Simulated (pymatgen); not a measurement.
# X-ray and neutron powder patterns of Ti₄AlN₃

Ti₄AlN₃ (space group P6₃/mmc, No. 194), with a = 2.991 Å and c = 23.396 Å. Both patterns were computed from this one structure by kinematic theory, for Cu Kα radiation (1.5418 Å) and neutrons of 2.41 Å (nuclear scattering alone). The axis Q = 4π sin θ/λ doesn’t depend on the wavelength, so lines of the same planes stand at the same place.

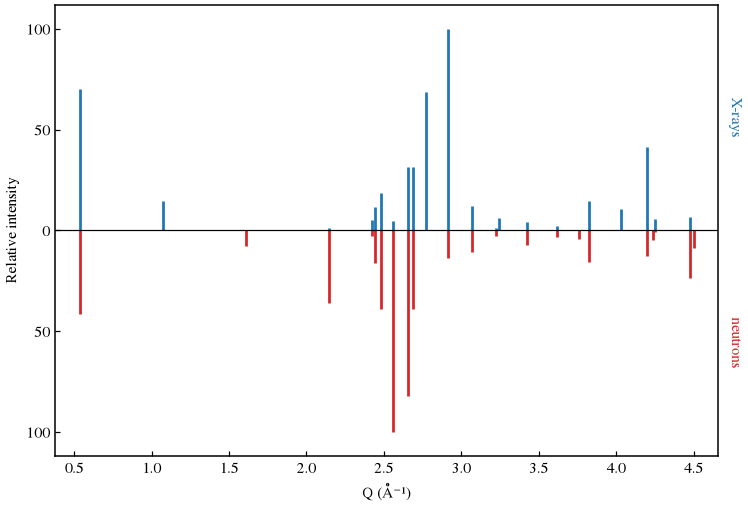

In the range that both cover, (106) (d = 2.158 Å) is the strongest line with X-rays and (103) (d = 2.458 Å) with neutrons. (103) goes from 5 % with X-rays to 100 % with neutrons. (106) goes from 100 % with X-rays to 14 % with neutrons. X-rays scatter from electrons, so Ti with 22 of them outweighs N with 7, and the atoms' scattering falls off towards high Q. Neutrons scatter from nuclei, without such a fall-off, and with scattering lengths that have nothing to do with the number of electrons: −3.4 fm for Ti, 3.4 fm for Al and 9.4 fm for N. The negative sign of Ti means a phase opposite to that of the other nuclei. The X-ray pattern was computed with B factors of 0.4 to 0.5 Å², the neutron pattern with B factors of 1.0 to 1.4 Å². Both patterns are scaled to their strongest line in the range shown; lines under about 1 % are missing.

Measured cost of the runs behind these results (pymatgen, Ti4AlN3), all on 1 thread of Arm Neoverse V1, shared host:

| run | wall time |
| --- | --- |
| X-ray powder pattern | 1.5 s |
| neutron powder pattern | 1.5 s |
